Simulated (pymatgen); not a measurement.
# X-ray and neutron powder patterns of Mg₂Ge

Mg₂Ge (space group Fm3̄m, No. 225), with a = 6.378 Å. The two patterns below are simulations from the same structure, for Cu Kα radiation (1.5418 Å) and neutrons of 2.0775 Å (without magnetic scattering). The axis Q = 4π sin θ/λ doesn’t depend on the wavelength, so lines of the same planes stand at the same place.

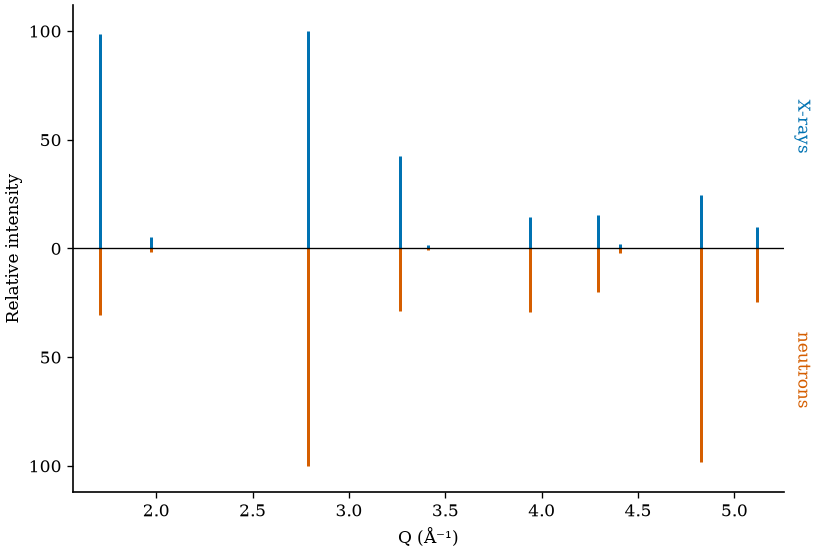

(220), at d = 2.255 Å, is the strongest line with both in the range shown. (422) goes from 25 % with X-rays to 98 % with neutrons. (111) goes from 99 % with X-rays to 31 % with neutrons. X-rays scatter from electrons, so Ge with 32 of them outweighs Mg with 12, and the atoms' scattering falls off towards high Q. Neutrons scatter from nuclei, without such a fall-off, and with scattering lengths that have nothing to do with the number of electrons: 8.2 fm for Ge and 5.4 fm for Mg. The X-ray pattern was computed with B factors of 1.2 to 1.7 Å², the neutron pattern with the atoms at rest. Both patterns are scaled to their strongest line in the range shown; lines under about 0.5 % are missing.

Wall times of the underlying runs (pymatgen, Mg2Ge), all on 1 thread of Arm Neoverse V1, shared host:

| run | wall time |
| --- | --- |
| X-ray powder pattern | 1.9 s |
| neutron powder pattern | 1.8 s |
